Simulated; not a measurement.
**BSiH3 (triplet): PBE, revPBE, r2SCAN, PBE0, B3LYP over vertical spin and charge gaps and displaced geometries, cc-pVDZ**

How well do these functionals follow the top wave-function level for BSiH3 (triplet) over vertical spin and charge gaps and displaced geometries?

Method: cc-pVDZ, all electrons in the functionals; program: unnamed code, Gaussian basis.

Plan: PBE, revPBE, r2SCAN, PBE0, B3LYP, at charge 0, triplet; charge 0, singlet; charge 0, quintet; charge 1, doublet; charge 1, quartet; displaced geometry v1; displaced geometry v2 (not every functional at every point).

29 further runs of the same task are left out: 2 for a known fault of the program, 8 that didn't finish, 19 set aside as unsound or not needed.

**1. The geometry**

The geometry is a PBE0/def2-TZVP stationary point (not a proven minimum).

5 atoms, charge 0, spin multiplicity 3.

Atoms are counted from 1 here; the program's logs count them from 0.

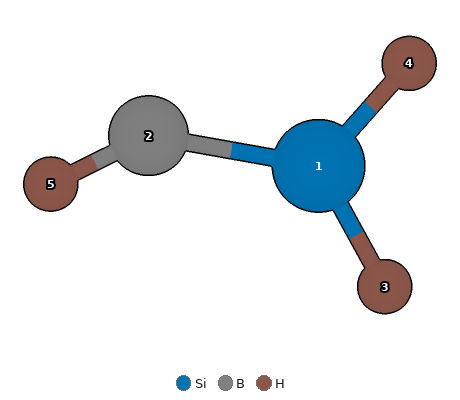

The geometry (silicon blue, boron grey, hydrogen brown); atoms are numbered from 1 in the order of the file.

Coordinates:

```xyz
5
BH3Si
Si    0.0000    0.0288    0.5110
B     0.0000   -0.1295   -1.3616
H     0.0000    1.2632    1.3466
H     0.0000   -1.1633    1.3922
H     0.0000    0.4879   -2.3735
```

No dispersion term is added. B3LYP takes the VWN-RPA correlation.

The geometry shown and the zero of energy belong to the point charge 0, triplet. The yardstick, UCCSDT(Q), and other wave-function levels (R restricted, U unrestricted, valence and pair active spaces) come from earlier runs.

**2. PBE, charge 0, triplet**

The input, in.yaml:

```yaml
crystal:
  periodic: [false, false, false]
  atoms:
    - {symbol: Si, position_ang: [0.000000, 0.028764, 0.511008]}
    - {symbol: B, position_ang: [0.000000, -0.129527, -1.361590]}
    - {symbol: H, position_ang: [0.000000, 1.263163, 1.346633]}
    - {symbol: H, position_ang: [0.000000, -1.163262, 1.392206]}
    - {symbol: H, position_ang: [0.000000, 0.487893, -2.373513]}
basis:
  gaussian: {orbitals: cc-pVDZ}
magnetization: {spin_polarized: true, initial_magnetization: 2}
hamiltonian: {xc: {name: PBE}}
output: {orbitals: {seedname: orbitals}}
```

On the command line:

```console
dft run in.yaml --threads 1 --pin off --events-out ev --progress --plain --max-ram 2393MiB
```

What it wrote, cut to the lines that bear on the results:

```text
Functional definition: PBE
  name "PBE"
  cite "Perdew, Burke & Ernzerhof, Phys. Rev. Lett. 77, 3865 (1996) doi:10.1103/PhysRevLett.77.3865"
  parent pbe
[...]
566 factors; their error is unknown
[...]
mean field -8593.30905396 eV, -315.7982829790 hartree, gradient 1.1e-5 eV, S^2 2.004878; 0 other end points of the search recorded, 0 dependent functions left out
reference -8593.30908624 eV, -315.7982841651 hartree; 12, 10 occupied and 35, 37 virtual orbitals, 566 factors
Total energy: -8593.30908624 eV, -315.7982841651 hartree
```

Wall time 1.2 s (1 thread of Arm Neoverse V1, shared host).

From the report: ⟨S²⟩ of the determinant 2.005 (pure triplet: 2.00).

**3. PBE, charge 0, singlet**

Changes to in.yaml since step 2:

```diff
@@ -10,3 +10,3 @@
   gaussian: {orbitals: cc-pVDZ}
-magnetization: {spin_polarized: true, initial_magnetization: 2}
+magnetization: {spin_polarized: true, initial_magnetization: 0}
 hamiltonian: {xc: {name: PBE}}
```

Same command.

What it wrote, cut to the lines that bear on the results:

```text
Functional definition: PBE
  name "PBE"
  cite "Perdew, Burke & Ernzerhof, Phys. Rev. Lett. 77, 3865 (1996) doi:10.1103/PhysRevLett.77.3865"
  parent pbe
[...]
566 factors; their error is unknown
[...]
mean field -8593.41920045 eV, -315.8023307876 hartree, gradient 8.0e-6 eV, S^2 0.471712; 11 other end points of the search recorded, 0 dependent functions left out
reference -8593.41923078 eV, -315.8023319025 hartree; 11, 11 occupied and 36, 36 virtual orbitals, 566 factors
Total energy: -8593.41923078 eV, -315.8023319025 hartree
```

Wall time 5.5 s (1 thread of Arm Neoverse V1, shared host).

From the report: ⟨S²⟩ of the determinant 0.472 (pure singlet: 0.00).

From charge 0, triplet: -0.110 eV.

**4. PBE, charge 0, quintet**

Changes to in.yaml since step 3:

```diff
@@ -10,3 +10,3 @@
   gaussian: {orbitals: cc-pVDZ}
-magnetization: {spin_polarized: true, initial_magnetization: 0}
+magnetization: {spin_polarized: true, initial_magnetization: 4}
 hamiltonian: {xc: {name: PBE}}
```

Launched as before.

What it wrote, cut to the lines that bear on the results:

```text
Functional definition: PBE
  name "PBE"
  cite "Perdew, Burke & Ernzerhof, Phys. Rev. Lett. 77, 3865 (1996) doi:10.1103/PhysRevLett.77.3865"
  parent pbe
[...]
566 factors; their error is unknown
[...]
mean field -8587.76956171 eV, -315.5947103937 hartree, gradient 1.6e-5 eV, S^2 6.004961; 6 other end points of the search recorded, 0 dependent functions left out
reference -8587.76959511 eV, -315.5947116211 hartree; 13, 9 occupied and 34, 38 virtual orbitals, 566 factors
Total energy: -8587.76959511 eV, -315.5947116211 hartree
```

It took 3.4 s on 1 thread of Arm Neoverse V1, shared host.

From the report: ⟨S²⟩ of the determinant 6.005 (pure quintet: 6.00).

From charge 0, triplet: +5.539 eV.

**5. PBE, charge 1, doublet**

Changes to in.yaml since step 4:

```diff
@@ -10,3 +10,4 @@
   gaussian: {orbitals: cc-pVDZ}
-magnetization: {spin_polarized: true, initial_magnetization: 4}
+total_charge: 1
+magnetization: {spin_polarized: true, initial_magnetization: 1}
 hamiltonian: {xc: {name: PBE}}
```

The command is unchanged.

What it wrote, cut to the lines that bear on the results:

```text
Functional definition: PBE
  name "PBE"
  cite "Perdew, Burke & Ernzerhof, Phys. Rev. Lett. 77, 3865 (1996) doi:10.1103/PhysRevLett.77.3865"
  parent pbe
[...]
566 factors; their error is unknown
[...]
mean field -8585.37857734 eV, -315.5068433385 hartree, gradient 6.2e-5 eV, S^2 0.754101; 4 other end points of the search recorded, 0 dependent functions left out
reference -8585.37860780 eV, -315.5068444579 hartree; 11, 10 occupied and 36, 37 virtual orbitals, 566 factors
Total energy: -8585.37860780 eV, -315.5068444579 hartree
```

Wall time 2.1 s (1 thread of Arm Neoverse V1, shared host).

From the report: ⟨S²⟩ of the determinant 0.754 (pure doublet: 0.75).

From charge 0, triplet: +7.930 eV.

**6. PBE, charge 1, quartet**

Changes to in.yaml since step 5:

```diff
@@ -11,3 +11,3 @@
 total_charge: 1
-magnetization: {spin_polarized: true, initial_magnetization: 1}
+magnetization: {spin_polarized: true, initial_magnetization: 3}
 hamiltonian: {xc: {name: PBE}}
```

Same command.

What it wrote, cut to the lines that bear on the results:

```text
Functional definition: PBE
  name "PBE"
  cite "Perdew, Burke & Ernzerhof, Phys. Rev. Lett. 77, 3865 (1996) doi:10.1103/PhysRevLett.77.3865"
  parent pbe
[...]
566 factors; their error is unknown
[...]
mean field -8581.80373758 eV, -315.3754704004 hartree, gradient 2.4e-5 eV, S^2 3.752795; 3 other end points of the search recorded, 0 dependent functions left out
reference -8581.80376911 eV, -315.3754715591 hartree; 12, 9 occupied and 35, 38 virtual orbitals, 566 factors
Total energy: -8581.80376911 eV, -315.3754715591 hartree
```

Run time: 2.1 s. Hardware: 1 thread of Arm Neoverse V1, shared host.

From the report: ⟨S²⟩ of the determinant 3.753 (pure quartet: 3.75).

From charge 0, triplet: +11.505 eV.

**7. PBE, displaced geometry v1**

The input, in.yaml:

```yaml
crystal:
  periodic: [false, false, false]
  atoms:
    - {symbol: Si, position_ang: [0.002777, 0.032445, 0.517568]}
    - {symbol: B, position_ang: [0.001943, -0.141989, -1.366183]}
    - {symbol: H, position_ang: [0.049907, 1.310011, 1.299426]}
    - {symbol: H, position_ang: [-0.052869, -1.179228, 1.374802]}
    - {symbol: H, position_ang: [-0.095254, 0.488107, -2.442407]}
basis:
  gaussian: {orbitals: cc-pVDZ}
magnetization: {spin_polarized: true, initial_magnetization: 2}
hamiltonian: {xc: {name: PBE}}
output: {orbitals: {seedname: orbitals}}
```

Launched as before.

What it wrote, cut to the lines that bear on the results:

```text
Functional definition: PBE
  name "PBE"
  cite "Perdew, Burke & Ernzerhof, Phys. Rev. Lett. 77, 3865 (1996) doi:10.1103/PhysRevLett.77.3865"
  parent pbe
[...]
566 factors; their error is unknown
[...]
mean field -8593.28434430 eV, -315.7973749159 hartree, gradient 1.4e-5 eV, S^2 2.005231; 0 other end points of the search recorded, 0 dependent functions left out
reference -8593.28437665 eV, -315.7973761046 hartree; 12, 10 occupied and 35, 37 virtual orbitals, 566 factors
Total energy: -8593.28437665 eV, -315.7973761046 hartree
```

Run time: 1.1 s. Hardware: 1 thread of Arm Neoverse V1, shared host.

From the report: ⟨S²⟩ of the determinant 2.005 (pure triplet: 2.00).

From charge 0, triplet: +0.025 eV.

**8. PBE, displaced geometry v2**

The input, in.yaml:

```yaml
crystal:
  periodic: [false, false, false]
  atoms:
    - {symbol: Si, position_ang: [0.047367, 0.031457, 0.509370]}
    - {symbol: B, position_ang: [-0.117507, -0.118460, -1.351634]}
    - {symbol: H, position_ang: [-0.040886, 1.241806, 1.348408]}
    - {symbol: H, position_ang: [0.042222, -1.239888, 1.412195]}
    - {symbol: H, position_ang: [-0.060836, 0.392133, -2.456407]}
basis:
  gaussian: {orbitals: cc-pVDZ}
magnetization: {spin_polarized: true, initial_magnetization: 2}
hamiltonian: {xc: {name: PBE}}
output: {orbitals: {seedname: orbitals}}
```

Same command.

What it wrote, cut to the lines that bear on the results:

```text
Functional definition: PBE
  name "PBE"
  cite "Perdew, Burke & Ernzerhof, Phys. Rev. Lett. 77, 3865 (1996) doi:10.1103/PhysRevLett.77.3865"
  parent pbe
[...]
566 factors; their error is unknown
[...]
mean field -8593.25863807 eV, -315.7964302291 hartree, gradient 1.1e-5 eV, S^2 2.005470; 0 other end points of the search recorded, 0 dependent functions left out
reference -8593.25866997 eV, -315.7964314013 hartree; 12, 10 occupied and 35, 37 virtual orbitals, 566 factors
Total energy: -8593.25866997 eV, -315.7964314013 hartree
```

Wall time 1.1 s (1 thread of Arm Neoverse V1, shared host).

From the report: ⟨S²⟩ of the determinant 2.005 (pure triplet: 2.00).

From charge 0, triplet: +0.050 eV.

**9. revPBE, charge 0, triplet**

The input, in.yaml:

```yaml
crystal:
  periodic: [false, false, false]
  atoms:
    - {symbol: Si, position_ang: [0.000000, 0.028764, 0.511008]}
    - {symbol: B, position_ang: [0.000000, -0.129527, -1.361590]}
    - {symbol: H, position_ang: [0.000000, 1.263163, 1.346633]}
    - {symbol: H, position_ang: [0.000000, -1.163262, 1.392206]}
    - {symbol: H, position_ang: [0.000000, 0.487893, -2.373513]}
basis:
  gaussian: {orbitals: cc-pVDZ}
magnetization: {spin_polarized: true, initial_magnetization: 2}
hamiltonian: {xc: {name: revPBE}}
```

The command is unchanged.

What it wrote, cut to the lines that bear on the results:

```text
Functional definition: revPBE
  name "revPBE"
  cite "Zhang & Yang, Phys. Rev. Lett. 80, 890 (1998) doi:10.1103/PhysRevLett.80.890"
  cite "Perdew, Burke & Ernzerhof, Phys. Rev. Lett. 77, 3865 (1996) doi:10.1103/PhysRevLett.77.3865"
[...]
566 factors; their error is unknown
[...]
mean field -8597.06695219 eV, -315.9363831917 hartree, gradient 2.9e-5 eV, S^2 2.005636; 0 other end points of the search recorded, 0 dependent functions left out
reference -8597.06699228 eV, -315.9363846649 hartree; 12, 10 occupied and 35, 37 virtual orbitals, 566 factors
Total energy: -8597.06699228 eV, -315.9363846649 hartree
```

It took 1.2 s on 1 thread of Arm Neoverse V1, shared host.

From the report: ⟨S²⟩ of the determinant 2.006 (pure triplet: 2.00).

**10. revPBE, displaced geometry v2**

The input, in.yaml:

```yaml
crystal:
  periodic: [false, false, false]
  atoms:
    - {symbol: Si, position_ang: [0.047367, 0.031457, 0.509370]}
    - {symbol: B, position_ang: [-0.117507, -0.118460, -1.351634]}
    - {symbol: H, position_ang: [-0.040886, 1.241806, 1.348408]}
    - {symbol: H, position_ang: [0.042222, -1.239888, 1.412195]}
    - {symbol: H, position_ang: [-0.060836, 0.392133, -2.456407]}
basis:
  gaussian: {orbitals: cc-pVDZ}
magnetization: {spin_polarized: true, initial_magnetization: 2}
hamiltonian: {xc: {name: revPBE}}
```

Launched as before.

What it wrote, cut to the lines that bear on the results:

```text
Functional definition: revPBE
  name "revPBE"
  cite "Zhang & Yang, Phys. Rev. Lett. 80, 890 (1998) doi:10.1103/PhysRevLett.80.890"
  cite "Perdew, Burke & Ernzerhof, Phys. Rev. Lett. 77, 3865 (1996) doi:10.1103/PhysRevLett.77.3865"
[...]
566 factors; their error is unknown
[...]
mean field -8597.01704369 eV, -315.9345490881 hartree, gradient 1.3e-5 eV, S^2 2.006296; 0 other end points of the search recorded, 0 dependent functions left out
reference -8597.01708330 eV, -315.9345505437 hartree; 12, 10 occupied and 35, 37 virtual orbitals, 566 factors
Total energy: -8597.01708330 eV, -315.9345505437 hartree
```

Run time: 1.1 s. Hardware: 1 thread of Arm Neoverse V1, shared host.

From the report: ⟨S²⟩ of the determinant 2.006 (pure triplet: 2.00).

From charge 0, triplet: +0.050 eV.

**11. r2SCAN, charge 0, triplet**

The input, in.yaml:

```yaml
crystal:
  periodic: [false, false, false]
  atoms:
    - {symbol: Si, position_ang: [0.000000, 0.028764, 0.511008]}
    - {symbol: B, position_ang: [0.000000, -0.129527, -1.361590]}
    - {symbol: H, position_ang: [0.000000, 1.263163, 1.346633]}
    - {symbol: H, position_ang: [0.000000, -1.163262, 1.392206]}
    - {symbol: H, position_ang: [0.000000, 0.487893, -2.373513]}
basis:
  gaussian: {orbitals: cc-pVDZ}
magnetization: {spin_polarized: true, initial_magnetization: 2}
hamiltonian: {xc: {name: r2SCAN}}
output: {forces: true}
```

Same command.

What it wrote:

```text
Functional definition: r2SCAN
  name "r2SCAN"
  cite "Furness, Kaplan, Ning, Perdew & Sun, J. Phys. Chem. Lett. 11, 8208 (2020) doi:10.1021/acs.jpclett.0c02405"
  cite "Furness, Kaplan, Ning, Perdew & Sun, J. Phys. Chem. Lett. 11, 9248 (2020) doi:10.1021/acs.jpclett.0c03077"
  parent r2scan
  parameter k0 = 0.174
  parameter k1 = 0.065
  parameter a1 = 4.9479
  exchange = r2scan_x(k0 = k0, k1 = k1, a1 = a1)
  correlation = r2scan_c
566 factors; their error is unknown
mean field evaluation 1: about -8596.0861 eV, gradient 1.3e1 eV
mean field evaluation 2: about -8595.4000 eV, gradient 1.5e1 eV
mean field evaluation 4: about -8597.6050 eV, gradient 5.7e-1 eV
mean field evaluation 8: about -8597.5909 eV, gradient 6.2e-2 eV
mean field evaluation 16: about -8597.5910 eV, gradient 9.0e-5 eV
mean field -8597.59096683 eV, -315.9556403747 hartree, gradient 9.0e-5 eV, S^2 2.009591; 0 other end points of the search recorded, 0 dependent functions left out
the calculation of the forces begins
reference -8597.59097718 eV, -315.9556407549 hartree; 12, 10 occupied and 35, 37 virtual orbitals, 566 factors
Total energy: -8597.59097718 eV, -315.9556407549 hartree
Atom 0 at     0.000000     0.028764     0.511008 Å, force    -0.000000     0.059144     0.118286 eV/Å
Atom 1 at     0.000000    -0.129527    -1.361590 Å, force     0.000000    -0.266111    -0.142462 eV/Å
Atom 2 at     0.000000     1.263163     1.346633 Å, force     0.000000     0.197202     0.138930 eV/Å
Atom 3 at     0.000000    -1.163262     1.392206 Å, force     0.000000    -0.192114     0.139216 eV/Å
Atom 4 at     0.000000     0.487893    -2.373513 Å, force    -0.000000     0.201879    -0.253970 eV/Å
Dipole moment:     0.000000     0.072959     0.231834 e Å
```

Wall time 2.8 s (1 thread of Arm Neoverse V1, shared host).

From the report: ⟨S²⟩ of the determinant 2.010 (pure triplet: 2.00).

**12. r2SCAN, charge 0, singlet**

Changes to in.yaml since step 11:

```diff
@@ -10,3 +10,3 @@
   gaussian: {orbitals: cc-pVDZ}
-magnetization: {spin_polarized: true, initial_magnetization: 2}
+magnetization: {spin_polarized: true, initial_magnetization: 0}
 hamiltonian: {xc: {name: r2SCAN}}
```

Launched as before.

What it wrote:

```text
Functional definition: r2SCAN
  name "r2SCAN"
  cite "Furness, Kaplan, Ning, Perdew & Sun, J. Phys. Chem. Lett. 11, 8208 (2020) doi:10.1021/acs.jpclett.0c02405"
  cite "Furness, Kaplan, Ning, Perdew & Sun, J. Phys. Chem. Lett. 11, 9248 (2020) doi:10.1021/acs.jpclett.0c03077"
  parent r2scan
  parameter k0 = 0.174
  parameter k1 = 0.065
  parameter a1 = 4.9479
  exchange = r2scan_x(k0 = k0, k1 = k1, a1 = a1)
  correlation = r2scan_c
566 factors; their error is unknown
mean field evaluation 1: about -8596.5199 eV, gradient 9.9e0 eV
mean field evaluation 2: about -8595.7981 eV, gradient 1.3e1 eV
mean field evaluation 4: about -8597.4344 eV, gradient 7.9e-1 eV
mean field evaluation 8: about -8597.4212 eV, gradient 4.4e-2 eV
mean field evaluation 16: about -8597.4891 eV, gradient 7.5e-1 eV
mean field evaluation 32: about -8597.5936 eV, gradient 1.1e-5 eV
mean field evaluation 64: about -8597.4212 eV, gradient 1.6e-4 eV
mean field evaluation 96: about -8597.4744 eV, gradient 1.2e-4 eV
mean field -8597.59356039 eV, -315.9557356862 hartree, gradient 1.1e-5 eV, S^2 0.610202; 11 other end points of the search recorded, 0 dependent functions left out
the calculation of the forces begins
reference -8597.59357018 eV, -315.9557360459 hartree; 11, 11 occupied and 36, 36 virtual orbitals, 566 factors
Total energy: -8597.59357018 eV, -315.9557360459 hartree
Atom 0 at     0.000000     0.028764     0.511008 Å, force    -0.000001    -0.711321    -0.379473 eV/Å
Atom 1 at     0.000000    -0.129527    -1.361590 Å, force     0.000001     1.070386     1.091954 eV/Å
Atom 2 at     0.000000     1.263163     1.346633 Å, force     0.000001     0.227131    -0.209267 eV/Å
Atom 3 at     0.000000    -1.163262     1.392206 Å, force    -0.000000    -0.183934     0.093359 eV/Å
Atom 4 at     0.000000     0.487893    -2.373513 Å, force    -0.000001    -0.402262    -0.596572 eV/Å
Dipole moment:    -0.000000     0.006403     0.067827 e Å
```

Wall time 20 s (1 thread of Arm Neoverse V1, shared host).

From the report: ⟨S²⟩ of the determinant 0.610 (pure singlet: 0.00). The determinant is far from a pure spin state, so its energy mixes those of several spin states (harmless only where they are near-degenerate, as at dissociation).

From charge 0, triplet: -0.003 eV.

**13. r2SCAN, charge 0, quintet**

Changes to in.yaml since step 12:

```diff
@@ -10,4 +10,3 @@
   gaussian: {orbitals: cc-pVDZ}
-magnetization: {spin_polarized: true, initial_magnetization: 0}
+magnetization: {spin_polarized: true, initial_magnetization: 4}
 hamiltonian: {xc: {name: r2SCAN}}
-output: {forces: true}
```

Same command.

What it wrote, cut to the lines that bear on the results:

```text
Functional definition: r2SCAN
  name "r2SCAN"
  cite "Furness, Kaplan, Ning, Perdew & Sun, J. Phys. Chem. Lett. 11, 8208 (2020) doi:10.1021/acs.jpclett.0c02405"
  cite "Furness, Kaplan, Ning, Perdew & Sun, J. Phys. Chem. Lett. 11, 9248 (2020) doi:10.1021/acs.jpclett.0c03077"
  parent r2scan
[...]
566 factors; their error is unknown
[...]
mean field -8592.06474152 eV, -315.7525553401 hartree, gradient 4.0e-5 eV, S^2 6.010405; 1 other end points of the search recorded, 0 dependent functions left out
reference -8592.06475218 eV, -315.7525557318 hartree; 13, 9 occupied and 34, 38 virtual orbitals, 566 factors
Total energy: -8592.06475218 eV, -315.7525557318 hartree
```

Run time: 4.2 s. Hardware: 1 thread of Arm Neoverse V1, shared host.

From the report: ⟨S²⟩ of the determinant 6.010 (pure quintet: 6.00).

From charge 0, triplet: +5.526 eV.

**14. r2SCAN, charge 1, doublet**

Changes to in.yaml since step 13:

```diff
@@ -10,3 +10,4 @@
   gaussian: {orbitals: cc-pVDZ}
-magnetization: {spin_polarized: true, initial_magnetization: 4}
+total_charge: 1
+magnetization: {spin_polarized: true, initial_magnetization: 1}
 hamiltonian: {xc: {name: r2SCAN}}
```

Launched as before.

What it wrote, cut to the lines that bear on the results:

```text
Functional definition: r2SCAN
  name "r2SCAN"
  cite "Furness, Kaplan, Ning, Perdew & Sun, J. Phys. Chem. Lett. 11, 8208 (2020) doi:10.1021/acs.jpclett.0c02405"
  cite "Furness, Kaplan, Ning, Perdew & Sun, J. Phys. Chem. Lett. 11, 9248 (2020) doi:10.1021/acs.jpclett.0c03077"
  parent r2scan
[...]
566 factors; their error is unknown
[...]
mean field -8589.52823999 eV, -315.6593406282 hartree, gradient 1.7e-5 eV, S^2 0.757884; 4 other end points of the search recorded, 0 dependent functions left out
reference -8589.52825072 eV, -315.6593410225 hartree; 11, 10 occupied and 36, 37 virtual orbitals, 566 factors
Total energy: -8589.52825072 eV, -315.6593410225 hartree
```

Run time: 6 s. Hardware: 1 thread of Arm Neoverse V1, shared host.

From the report: ⟨S²⟩ of the determinant 0.758 (pure doublet: 0.75).

From charge 0, triplet: +8.063 eV.

**15. r2SCAN, charge 1, quartet**

Changes to in.yaml since step 14:

```diff
@@ -11,3 +11,4 @@
 total_charge: 1
-magnetization: {spin_polarized: true, initial_magnetization: 1}
+magnetization: {spin_polarized: true, initial_magnetization: 3}
 hamiltonian: {xc: {name: r2SCAN}}
+output: {forces: true}
```

Same command.

What it wrote:

```text
Functional definition: r2SCAN
  name "r2SCAN"
  cite "Furness, Kaplan, Ning, Perdew & Sun, J. Phys. Chem. Lett. 11, 8208 (2020) doi:10.1021/acs.jpclett.0c02405"
  cite "Furness, Kaplan, Ning, Perdew & Sun, J. Phys. Chem. Lett. 11, 9248 (2020) doi:10.1021/acs.jpclett.0c03077"
  parent r2scan
  parameter k0 = 0.174
  parameter k1 = 0.065
  parameter a1 = 4.9479
  exchange = r2scan_x(k0 = k0, k1 = k1, a1 = a1)
  correlation = r2scan_c
566 factors; their error is unknown
mean field evaluation 1: about -8580.8424 eV, gradient 2.1e1 eV
mean field evaluation 2: about -8558.8560 eV, gradient 4.6e1 eV
mean field evaluation 4: about -8585.6419 eV, gradient 5.5e0 eV
mean field evaluation 8: about -8585.9887 eV, gradient 1.6e-1 eV
mean field evaluation 16: about -8585.9709 eV, gradient 1.3e-3 eV
mean field evaluation 32: about -8585.9709 eV, gradient 2.2e-2 eV
mean field -8585.97092229 eV, -315.5286116140 hartree, gradient 3.4e-5 eV, S^2 3.756323; 3 other end points of the search recorded, 0 dependent functions left out
the calculation of the forces begins
reference -8585.97093324 eV, -315.5286120163 hartree; 12, 9 occupied and 35, 38 virtual orbitals, 566 factors
Total energy: -8585.97093324 eV, -315.5286120163 hartree
Atom 0 at     0.000000     0.028764     0.511008 Å, force     0.000000     1.938232     1.854827 eV/Å
Atom 1 at     0.000000    -0.129527    -1.361590 Å, force    -0.000000    -2.426348    -0.389986 eV/Å
Atom 2 at     0.000000     1.263163     1.346633 Å, force    -0.000000     0.333859    -0.317027 eV/Å
Atom 3 at     0.000000    -1.163262     1.392206 Å, force    -0.000000    -1.225380    -0.375351 eV/Å
Atom 4 at     0.000000     0.487893    -2.373513 Å, force     0.000000     1.379637    -0.772464 eV/Å
Dipole moment:     0.000000     0.020177    -0.055896 e Å
```

Wall time 5.5 s (1 thread of Arm Neoverse V1, shared host).

From the report: ⟨S²⟩ of the determinant 3.756 (pure quartet: 3.75).

From charge 0, triplet: +11.620 eV.

[end of part 1 of 3]
